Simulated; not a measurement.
# Bands by layer and vacuum level of the (100) face of bcc Cs (6-atom slab)

Wanted: the bands by layer, the work function or ionisation potential, and valence spectra of the (100) face of bcc Cs (6-atom slab). Spin–orbit coupling is left out of the bands unless a step names it.

Method: DFT, PBEsol, plane-wave PAW, default files, scalar-relativistic.

### 1. Set-up

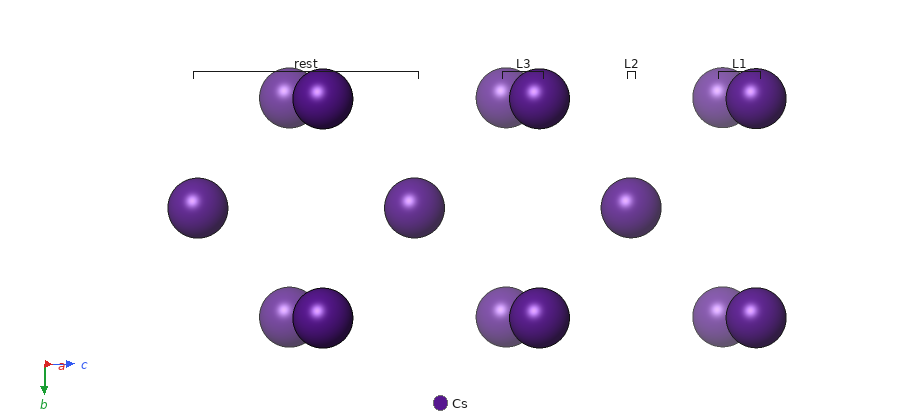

The starting structure, seen from the side, with the c axis across the page (caesium purple). Some periodic images of atoms are drawn too.

The cell holds 6 atoms: 6 Cs. Cell: a = 6.067 Å, b = 6.067 Å, c = 28.168 Å, α = 90.0°, β = 90.0°, γ = 90.0°. It derives from Cs. How the cell was made: stoichiometric; both faces alike. Regions: L1, 1 atom (1 Cs); L2, 1 atom (1 Cs); L3, 1 atom (1 Cs); rest, 3 atoms (3 Cs). Vacuum lies along c.

### 2. Relaxation

Levels and vacuum steps follow bond lengths, so the atoms are relaxed first. 2 atoms are held to stand for the bulk.

Input file input.yaml:

```yaml
crystal:
  lattice:
    - [6.067, 0.0, 0.0]
    - [0.0, 6.067, 0.0]
    - [0.0, 0.0, 28.1675]
  atoms:
    - { symbol: Cs, position: [1.0, 1.0, 0.769237597] }
    - { symbol: Cs, position: [0.5, 0.5, 0.661542558] }
    - { symbol: Cs, position: [1.0, 1.0, 0.553847519] }
    - { symbol: Cs, position: [0.5, 0.5, 0.446152481] }
    - { symbol: Cs, position: [1.0, 1.0, 0.338457442] }
    - { symbol: Cs, position: [0.5, 0.5, 0.230762403] }
kpoints:
  mp_grid: { grid: [6, 6, 1] }
scf:
  occupations: { method: fermi_dirac, width: 0.05 }
  n_extra_bands: 8
hamiltonian:
  xc: pbesol
  pseudopotentials: { kind: paw }
output:
  forces: true
  write_potential: true
  volumetric_format: []
relax:
  f_tol: 0.03
  max_steps: 45
  constraints: [{ sites: [2, 3] }]
```

Launch:

```bash
dft run input.yaml --threads 4 --pin off --max-ram 10240MiB --backend cpu --events-out ev --progress --plain --runs-dir out
```

Numbers of over 12 decimals in the logs are rounded to 6 here.

The program printed:

```text
scf.n_extra_bands = 8 over 27 filled bands (N_el = 54.0): the run solves 35 bands
Engine: dft, x86_64-unknown-linux-gnu
Pseudopotentials: kind: paw
Pseudopotential: Cs, paw, valence charge 9, recommended cutoff 420 eV (normal), Cs.paw
Functional definition: PBEsol
  exchange = pbesol_x
  correlation = pbesol_c
Crystal: 6 atoms, lattice volume = 1036.803 Å³
Basis set: ecut = 420 eV, 20259 PW (Γ), exchange–correlation on 90×90×384 points (8 copies of the dense FFT grid, shifted against one another)
Bands: 35, of which v1, the nominal top of the filled ones, is band 27 counted from 1 (26 counted from 0)
Symmetry: 16 space group operations
Space group: P4/nmm (ITA 129), of the structure as read, at distance tolerance 1.0e-4 Å
k-points: 10 of 36
Non-local potential: Cs, projectors of the file, l = 0: 3, l = 1: 2, l = 2: 2, l = 3: 2
PAW form: soft (Blöchl's): semilocal exchange-correlation on the pseudo side does not see the compensation charge
PAW frozen core: Cs, regenerated for the run's functional, and the local potential with it (the file was generated under x = pbe(κ = 0.804, μ = 0.219515), c = pbe(β = 0.066725))
PAW one-centre angular grid: Cs, 194 points (default); XC on 64 Gauss nodes
Initial density: superposition of atomic densities (neutral atoms: chi_scale 0, normalization atom), corrected by the library's trained network
Initial wavefunctions: pseudopotential atomic-orbital guess
Functional: x = pbesol(κ = 0.804, μ = 0.123457), c = pbesol(β = 0.046)
SCF iter   1: F=—  HF=-33514.471939 eV  |F-HF|=—  |Δ(HF+E_count)|=         —  Δρ=1.15e-3  dr2=1.11e0  ethr=1.77e-3  ⟨swp⟩=15.2  Hψ=2222  notcnv=0
preconditioner: auto → LDOS  [metal: Δε(μ)=0.105 eV  Ē_g=1.324 eV  σ=0.050 eV  W_gap=0.46  n_scr=86 (ndim 8)  ℏωp=2.8 eV  f_vac=0.315  D(μ)=7.06/eV (n_scr^D=20)  β→1.0]
SCF iter   2: F=—  HF=-33514.415713 eV  |F-HF|=—  |Δ(HF+E_count)|=   5.62e-2  Δρ=2.92e-4  dr2=6.03e-3  ethr=1.77e-3  ⟨swp⟩=2.6  Hψ=457  notcnv=0
SCF iter   3: F=—  HF=-33514.416555 eV  |F-HF|=—  |Δ(HF+E_count)|=   8.42e-4  Δρ=1.59e-4  dr2=7.95e-4  ethr=1.12e-5  ⟨swp⟩=3.2  Hψ=775  notcnv=0
SCF iter   4: F=—  HF=-33514.416430 eV  |F-HF|=—  |Δ(HF+E_count)|=   1.25e-4  Δρ=4.41e-5  dr2=9.54e-5  ethr=1.47e-6  ⟨swp⟩=2.0  Hψ=555  notcnv=0
SCF iter   5: F=—  HF=-33514.416434 eV  |F-HF|=—  |Δ(HF+E_count)|=   3.74e-6  Δρ=2.17e-5  dr2=3.15e-5  ethr=1.77e-7  ⟨swp⟩=2.1  Hψ=632  notcnv=0
SCF iter   6: F=-33514.416430 eV  HF=-33514.416430 eV  |F-HF|=4.14e-7  |Δ(HF+E_count)|=   3.77e-6  Δρ=5.96e-6  dr2=1.05e-6  ethr=4.17e-8  ⟨swp⟩=15.2  Hψ=2973  notcnv=0
SCF 1 converged in 6 iterations: F = -33514.416430 eV  dr2 = 1.05e-6
  greatest PAW one-centre occupation: 0.931 electrons in one spin orbital (limit 2), on the Cs atom at site 3 (counted from 0), in its partial waves of l = 0
relax step   1: F+E_penalty+E_count = -33514.41642967 eV  Δ(F+E_penalty+E_count) = +0.000e0 eV  max|allowed force component| = 2.225e-2 eV/Å  Δτ_max = 0.0000 Å  (6 SCF iters, dr2 threshold 2.25e-5 eV, accepted)
Initial density: handed on by an earlier stage of this run
Initial wavefunctions: those handed on with the density
iter 1 solved again at ethr=1.94e-9 eV; its pass at ethr=3.10e-3 eV (dr2=1.05e-6 eV) is discarded
SCF iter   1: F=—  HF=-33514.416430 eV  |F-HF|=—  |Δ(HF+E_count)|=         —  Δρ=5.96e-6  dr2=1.05e-6  ethr=1.94e-9  ⟨swp⟩=1.0  Hψ=940  notcnv=0
preconditioner: auto → LDOS  [metal: Δε(μ)=0.043 eV  Ē_g=1.327 eV  σ=0.050 eV  W_gap=0.21  n_scr=86 (ndim 8)  ℏωp=2.8 eV  f_vac=0.309  D(μ)=7.60/eV (n_scr^D=30)  β→1.0]
SCF iter   2: F=—  HF=-33514.416430 eV  |F-HF|=—  |Δ(HF+E_count)|=   8.98e-8  Δρ=3.25e-6  dr2=4.17e-7  ethr=1.94e-9  ⟨swp⟩=2.0  Hψ=571  notcnv=0
SCF iter   3: F=-33514.416430 eV  HF=-33514.416430 eV  |F-HF|=2.17e-8  |Δ(HF+E_count)|=   3.95e-8  Δρ=1.17e-6  dr2=6.55e-8  ethr=1.85e-10  ⟨swp⟩=11.5  Hψ=2881  notcnv=0
SCF 2 converged in 3 iterations: F = -33514.416430 eV  dr2 = 6.55e-8
relax step   2: F+E_penalty+E_count = -33514.41642995 eV  Δ(F+E_penalty+E_count) = -2.814e-7 eV  max|allowed force component| = 2.225e-2 eV/Å  Δτ_max = 0.0000 Å  (3 SCF iters, accepted)
NSCF: frozen V_eff on 10 k-points
the band table was solved once a step of the walk had ended and its energy, with any forces and stress, was formed, with the checks that follow a solve (2218 applications of the Hamiltonian). They found nothing against the state; the energy, forces and stress were not computed again (output.eigenvalues in the input reference)
WARN: The output density's exchange-correlation potential varies sharply where the density is thin. Do not read a vacuum level from v_tot or v_xc, or from such a field of the output density. On a cell that repeats whose density bears no net charge and no dipole along the vacuum's axis use v_es (v_loc + v_h of the components); under efield.dipole_correction with no amplitude use v_es + v_field, which holds any externa [...]
SCF converged after 3 iterations
Free energy (F): -33514.416430 eV
Harris-Foulkes:  -33514.416430 eV  (|F-HF|=2.17e-8)
Internal energy: -33514.355190 eV  (E = F + TS)
E sigma→0 (E₀):  -33514.385810 eV
Entropy (-TS):   -0.061240 eV (-10.207 meV/atom)
Fermi energy:    0.804505 eV
--- Per-component energies (eV) ---
  E_band       = -632.124473
  E_kinetic    = 844.857308
  E_local      = -6725.857808  (includes V_loc(G=0)·N_el)
  E_nonlocal   = 187.657318
  E_hartree    = 2968.340056
  E_xc         = -1026.894674
  E_vxc        = -744.403797  (∫ρ·V_xc dr)
  E_paw        = -29901.434512  (= ΣΔE_a)
  E_vpaw       = -131.064297  (= ΣTr[D̂ρ^β])
  E_aug_tail   = -0.000008  (compensation charges beyond the density's cutoff)
  E_ewald      = 138.112170
  E_core_change = 0.864960  (= ΣΔE_core)
  E_smearing   = -0.061240  (= −TS)
  E_closure    = -0.000000  (closes the sum)
  Σ components = -33514.416430   (vs F -33514.416430, Δ=0.00e0)
--- Forces (eV/Å), atoms counted from 1 ---
  atom   1  Cs     0.00000000     0.00000000     0.00237943
  atom   2  Cs     0.00000000     0.00000000    -0.02225435
  atom   3  Cs     0.00000000     0.00000000     0.01005699
  atom   4  Cs    -0.00000000     0.00000000    -0.01005699
  atom   5  Cs    -0.00000000     0.00000000     0.02225435
  atom   6  Cs     0.00000000     0.00000000    -0.00237943
  max |Σ_I F_I| component: 2.60e-18 eV/Å
--- Band table (eV; the first three rows and the last of 10) ---
  k-point 0: bands = [... 23 lower, -9.7345, -0.7992, -0.5031, -0.0336, 0.5393, 1.0521, 1.3870, 1.5138, ... 4 higher]
  k-point 1: bands = [... 23 lower, -9.7360, -0.6446, -0.3589, 0.0934, 0.6453, 1.1444, 1.4680, 1.5040, ... 4 higher]
  k-point 2: bands = [... 23 lower, -9.7349, -0.2082, 0.0437, 0.4320, 0.8766, 1.1096, 1.1691, 1.5143, ... 4 higher]
  k-point 9: bands = [... 23 lower, -9.7387, 0.9478, 0.9478, 1.2667, 1.2667, 1.6704, 1.6704, 1.7088, ... 4 higher]
--- Relaxed structure (2 steps of the walk, 2 accepted, 0 SCFs on fresh bases) ---
  F+E_penalty+E_count = -33514.41642995 eV   max|allowed force component| = 2.225e-2 eV/Å
  atoms:
    - { symbol: Cs, position: [1.0, 1.0, 0.769238] }
    - { symbol: Cs, position: [0.5, 0.5, 0.661543] }
    - { symbol: Cs, position: [1.0, 1.0, 0.553847519] }
    - { symbol: Cs, position: [0.5, 0.5, 0.446152481] }
    - { symbol: Cs, position: [1.0, 1.0, 0.338457] }
    - { symbol: Cs, position: [0.5, 0.5, 0.230762] }
```

It took 9.8 s on 4 threads of Intel Xeon 6975P-C (Granite Rapids), shared host; peak memory 1.6 GiB.

Hardly anything moved in the relaxation; the energy changed by under 0.2 meV an atom.

This step gave:

```yaml
free_energy: -33514.4164 eV
energy_at_zero_smearing: -33514.3858 eV
smearing_term_ts: 0.06124 eV
fermi_energy: 0.8045 eV
symmetry_operations: 16
work_function_upper_face: 2.001 eV
work_function_lower_face: 2.001 eV
```

(Part 1 of 2 ends here.)

[Logs are printed without paths, hosts, clocks, repeated set-up lines and the standing remarks that a program may print on its own settings, such as how far it seeks lower states.]

[Hosts, paths, dates, database ids (printed as entryN), source tags and the programs' standing remarks are cut or masked in the printed files.]

[Maps of the electrostatic potential energy from the program leave out the sawtooth potential of an applied field or a dipole correction, so their vacuum need not be flat; work functions include it.]
